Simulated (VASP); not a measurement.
# Bands of CdTe along high-symmetry lines, by element

CdTe (space group F4̄3m, No. 216), with a = 6.480 Å. Computed with PBE in VASP (4 × 4 × 4 k-points). The size of the dots shows how much of each state lies on each element, as shares of the weight projected on atoms.

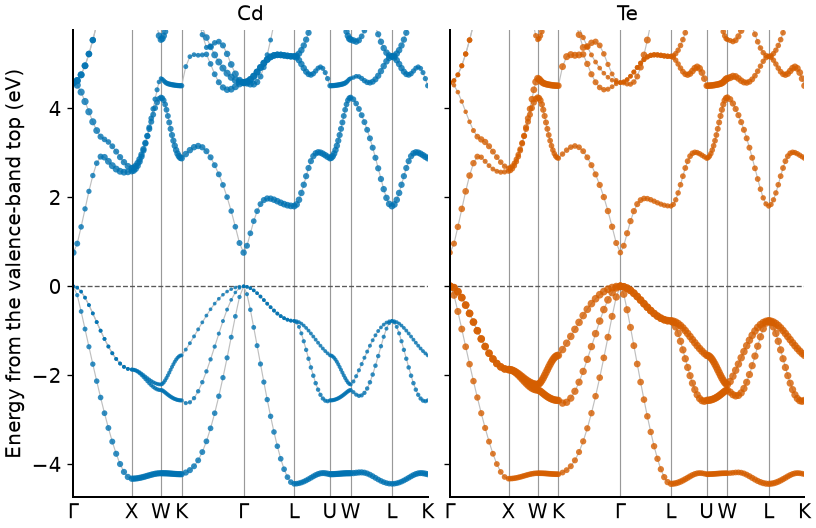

At the valence-band top, at Γ, 83 % of the weight lies on Te and 17 % on Cd. At the conduction-band bottom, at Γ, 57 % of the weight lies on Cd and 43 % on Te. Both band edges lie at Γ on this path. The gap is 0.76 eV and direct on this path, to within 0.01 eV. Spin–orbit coupling is left out; with Te in the crystal it would split and shift some of these bands, gaps included.

The run (VASP, SCF and bands, PBE, CdTe, 2 atoms, k-mesh 4×4×4, cutoff 400 eV) took 14 s on 4 MPI ranks of Intel Xeon Platinum 8559C (Emerald Rapids), shared host.
